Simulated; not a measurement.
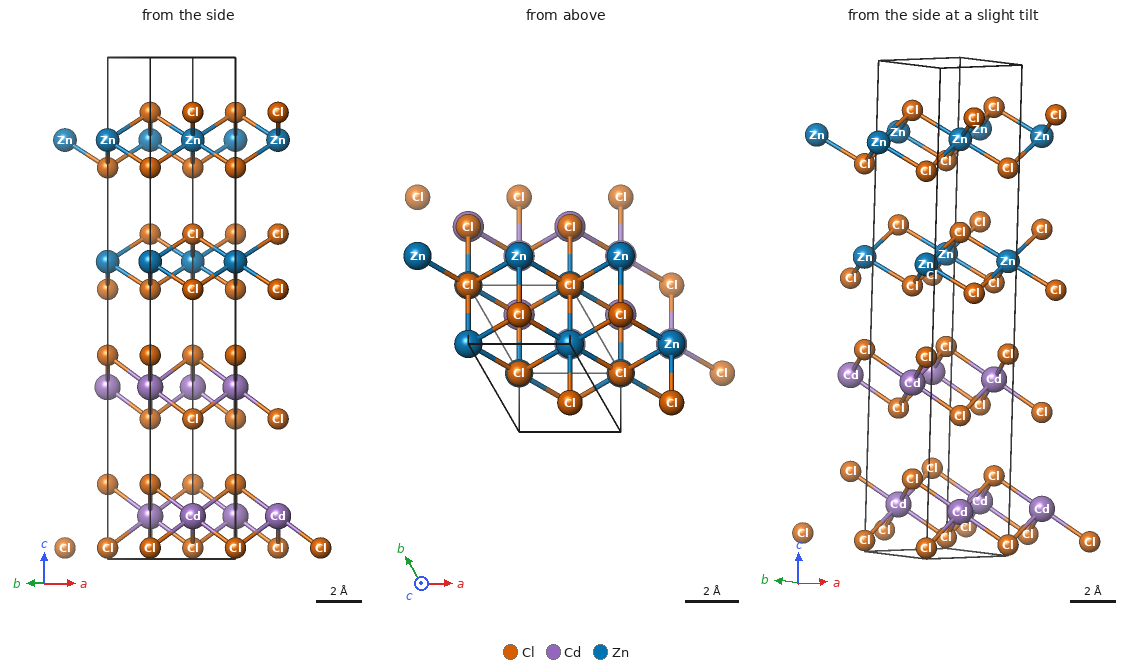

A ball-and-stick picture of a periodic stack of two materials, seen from the side, from above and from the side at a slight tilt; the box is the simulation cell in a reduced setting, and 2×2 cells are drawn in the plane (a layer on the cell's face shows at both ends).

Name the layers and the planes on which they meet.

Answer. CdCl2 (0 0 1) (R-3m, 6 atoms) and ZnCl2 (0 0 1) (R-3m, 6 atoms).

Give the in-plane cell and the period of the stack.

Answer. The in-plane vectors are 3.86 and 3.86 Å long, those of CdCl2, to which ZnCl2 is strained; the stack repeats after 22.7 Å.

The atoms and the stacking vector were relaxed with DFT PBE+D3(BJ), scalar-relativistic, plane waves, PAW, the in-plane cell held. The two parents, named as they started, are listed structures, not always the stable forms, and thin layers can change their stacking on relaxation.

The PBE+D3(BJ) cell relaxation behind this (12 atoms in its input) took 48 s of wall time on one thread (processor not recorded). The program was a development build.
